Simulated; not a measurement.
# Single-point calculation, with input and output: Al

The run: single-point calculation of Al (4 atoms in the cell). Method and program: DFT, LDA, plane waves, PAW, no spin polarisation.

The structure derives from a Materials Project entry. Figures and captions count atoms from 1; the log counts them from 0 in places.

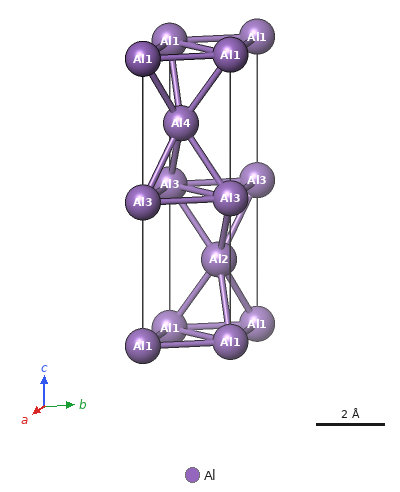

The structure (ball-and-stick view of the cell of the calculation, seen slightly off an axis; atoms are numbered from 1 in the order of the input). Near neighbours in the crystal (not all of them lie inside the picture): Al has 12 Al at 2.66 Å.

Input
```yaml
crystal:
  lattice:
    - [2.6550423864, 0.0, 0.0]
    - [-1.3275211932, 2.2993341547, 0.0]
    - [0.0, 0.0, 8.7031864688]
  atoms:
    - { symbol: Al, position: [0.0, 0.0, 0.0] }
    - { symbol: Al, position: [0.3333333333, 0.6666666667, 0.25] }
    - { symbol: Al, position: [0.0, 0.0, 0.5] }
    - { symbol: Al, position: [0.6666666667, 0.3333333333, 0.75] }
basis:
  ecutwfc: 420
  xc_grid: 1
kpoints:
  mp_grid: { grid: [18, 18, 6] }
hamiltonian:
  xc: lda
scf:
  occupations: { method: gaussian, width: 0.3 }
output:
  forces: true
  eigenvalues: true
  stress: true
```

Run as:
```bash
dft run input.yaml --threads 1 --pin off --max-ram 3072MiB --backend cpu --events-out ev --progress --plain --runs-dir out
```

What the program printed
```
Engine: dft, x86_64-unknown-linux-gnu
Pseudopotentials: kind: paw
Pseudopotential: Al, paw, valence charge 3, recommended cutoff 420 eV (normal), Al.paw
Functional definition: SPW92
  exchange = slater_x
  correlation = pw_c
Crystal: 4 atoms, lattice volume = 53.131 Å³
Basis set: ecut = 420 eV, 1079 PW (Γ)
Bands: 10, of which v1, the nominal top of the filled ones, is band 6 counted from 1 (5 counted from 0)
Symmetry: 24 space group operations
Space group: P63/mmc (ITA 194), of the structure as read, at distance tolerance 3.8e-5 Å
k-points: 148 of 1944
Non-local potential: Al, projectors of the file, l = 0: 2, l = 1: 2, l = 2: 1
PAW form: soft (Blöchl's): semilocal exchange-correlation on the pseudo side does not see the compensation charge
PAW frozen core: Al, regenerated for the run's functional, and the local potential with it (the file was generated under x = pbe(κ = 0.804, μ = 0.2195149727645171), c = pbe(β = 0.06672455060314922))
PAW one-centre angular grid: Al, 110 points (default); XC on 64 Gauss nodes
Initial density: superposition of atomic densities (neutral atoms: chi_scale 0, normalization atom), corrected by the library's trained network
Initial wavefunctions: pseudopotential atomic-orbital guess
Functional: x = slater, c = lda
SCF iter   1: F=—  HF=-2050.894828 eV  |F-HF|=—  |Δ(HF+E_count)|=         —  Δρ=4.93e-3  dr2=1.25e-2  ethr=1.77e-3  ⟨swp⟩=7.1  Hψ=27496  notcnv=0  defer=1
automatic band count: the SCF goes on with 14 bands, as 10 were too few: the levels above may hold too much charge
preconditioner: auto → none  [metal: Δε(μ)=0.005 eV  Ē_g=10.186 eV  σ=0.300 eV  W_gap=0.01  n_scr=4 (ndim 8)  ℏωp=17.6 eV  f_vac=0.000  D(μ)=1.32/eV (n_scr^D=4)  sad-step TF]
SCF iter   2: F=—  HF=-2050.891465 eV  |F-HF|=—  |Δ(HF+E_count)|=   3.36e-3  Δρ=3.09e-3  dr2=5.07e-3  ethr=1.04e-4  ⟨swp⟩=1.0  Hψ=3262  notcnv=0  defer=7
SCF iter   3: F=—  HF=-2050.889259 eV  |F-HF|=—  |Δ(HF+E_count)|=   2.21e-3  Δρ=1.81e-4  dr2=3.43e-5  ethr=4.22e-5  ⟨swp⟩=2.0  Hψ=2677  notcnv=0  defer=7
SCF iter   4: F=—  HF=-2050.889247 eV  |F-HF|=—  |Δ(HF+E_count)|=   1.11e-5  Δρ=7.74e-5  dr2=1.17e-5  ethr=2.86e-7  ⟨swp⟩=2.0  Hψ=2398  notcnv=0  defer=7
iter 5 did not close the SCF: its close was put off for the readings that it lacked (scf_convergence_deferred on its scf_iter line)
SCF iter   5: F=-2050.889244 eV  HF=-2050.889244 eV  |F-HF|=3.96e-8  |Δ(HF+E_count)|=   3.60e-6  Δρ=6.25e-6  dr2=5.21e-8  ethr=9.74e-8  ⟨swp⟩=2.2  Hψ=2376  notcnv=0  defer=7
SCF iter   6: F=-2050.889244 eV  HF=-2050.889244 eV  |F-HF|=1.86e-11  |Δ(HF+E_count)|=   7.67e-9  Δρ=4.36e-7  dr2=7.73e-11  ethr=4.34e-10  ⟨swp⟩=6.5  Hψ=10987  notcnv=0
SCF 1 converged in 6 iterations: F = -2050.889244 eV  dr2 = 7.73e-11
  greatest PAW one-centre occupation: 0.471 electrons in one spin orbital (limit 2), on the Al atom at site 2 (counted from 0), in its partial waves of l = 0
```

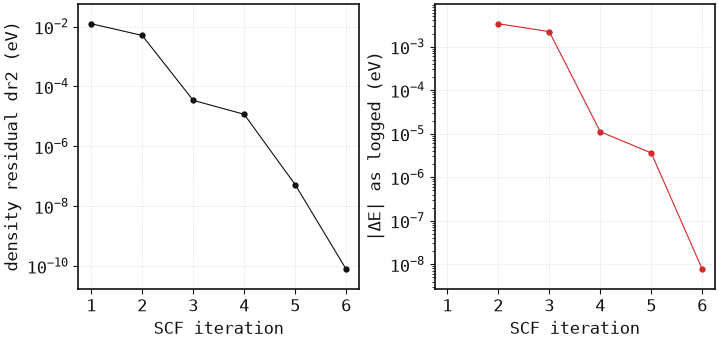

Convergence of the self-consistent field: density residual dr2 and size of the energy change against the SCF iteration. The residual falls at every step.

```
SCF converged after 6 iterations
Free energy (F): -2050.889244 eV
Harris-Foulkes:  -2050.889244 eV  (|F-HF|=1.86e-11)
Internal energy: -2050.829808 eV  (E = F + TS)
E sigma→0 (E₀):  -2050.859526 eV
Entropy (-TS):   -0.059436 eV (-14.859 meV/atom)
Fermi energy:    10.141893 eV
--- Per-component energies (eV) ---
  E_band       = 61.667345
  E_kinetic    = 105.924010
  E_local      = 50.424619  (includes V_loc(G=0)·N_el)
  E_nonlocal   = 46.498082
  E_hartree    = 0.649374
  E_xc         = -163.525657
  E_vxc        = -124.884949  (∫ρ·V_xc dr)
  E_paw        = -1774.923251  (= ΣΔE_a)
  E_vpaw       = -17.593144  (= ΣTr[D̂ρ^β])
  E_aug_tail   = -0.000018  (compensation charges beyond the density's cutoff)
  E_ewald      = -316.099833
  E_core_change = 0.222866  (= ΣΔE_core)
  E_smearing   = -0.059436  (= −TS)
  E_closure    = 0.000000  (closes the sum)
  Σ components = -2050.889244   (vs F -2050.889244, Δ=0.00e0)
--- Forces (eV/Å), atoms counted from 1 ---
  atom   1  Al    -0.00000000     0.00000000     0.00000000
  atom   2  Al     0.00000000    -0.00000000     0.00000000
  atom   3  Al     0.00000000    -0.00000000     0.00000000
  atom   4  Al     0.00000000     0.00000000     0.00000000
  max |Σ_I F_I| component: 1.73e-18 eV/Å
--- Stress (GPa, compression-positive) ---
       21.954062       0.000000       0.000000
        0.000000      21.954062       0.000000
        0.000000       0.000000      21.944573
  P = ⅓ Tr σ = 21.9509 GPa (219.509 kbar)
--- Band table (eV; the first three rows and the last of 148) ---
  k-point 0: bands = ["-2.4960", "-0.5667", "-0.5656", "4.7183", "5.4126", "13.9562", "13.9729", "22.3428", "22.3428", "22.4608", "22.4608", "23.2370", "23.2370", "23.2781"]
  k-point 1: bands = ["-2.4419", "-1.1522", "0.1225", "3.8395", "6.3826", "12.2829", "15.7140", "22.3747", "22.3747", "22.4864", "22.4864", "22.7329", "23.1527", "23.1527"]
  k-point 2: bands = ["-2.2799", "-1.6341", "0.9117", "2.7792", "7.7167", "10.6771", "17.5183", "21.1504", "22.4625", "22.4625", "22.5477", "22.5477", "22.9867", "22.9867"]
  k-point 147: bands = ["6.6523", "6.6523", "6.7718", "6.7718", "6.9954", "6.9954", "9.8224", "9.8224", "10.9809", "10.9809", "11.5883", "11.5883", "17.1560", "17.1560"]
```

Summary

- outcome: converged
- space group (tolerance 0.01 Å): P6₃/mmc (194)
- electrons treated: 12
- free energy: −2050.8892 eV
- Fermi energy: 10.142 eV
- gap on the k-point mesh: none (metallic)
- pressure: 21.95 GPa
- largest force (length of the vector): under 0.001 eV/Å
- hardware: 1 thread of Intel Xeon @ 2.50GHz (Skylake/Cascade Lake), 64 GiB of memory available, shared host
- wall time: 6.4 s
- peak memory: 0.41 GiB

Remarks

Settings chosen away from the usual ones: scf.occupations.method set to gaussian (from fermi_dirac); scf.occupations.width set to 0.3 (from 0.15); basis.xc_grid set to 1. These settings are looser than, or depart from, a standard set-up, so the numbers are not reference values for this system. Results for this metal are sensitive to the k-point mesh.
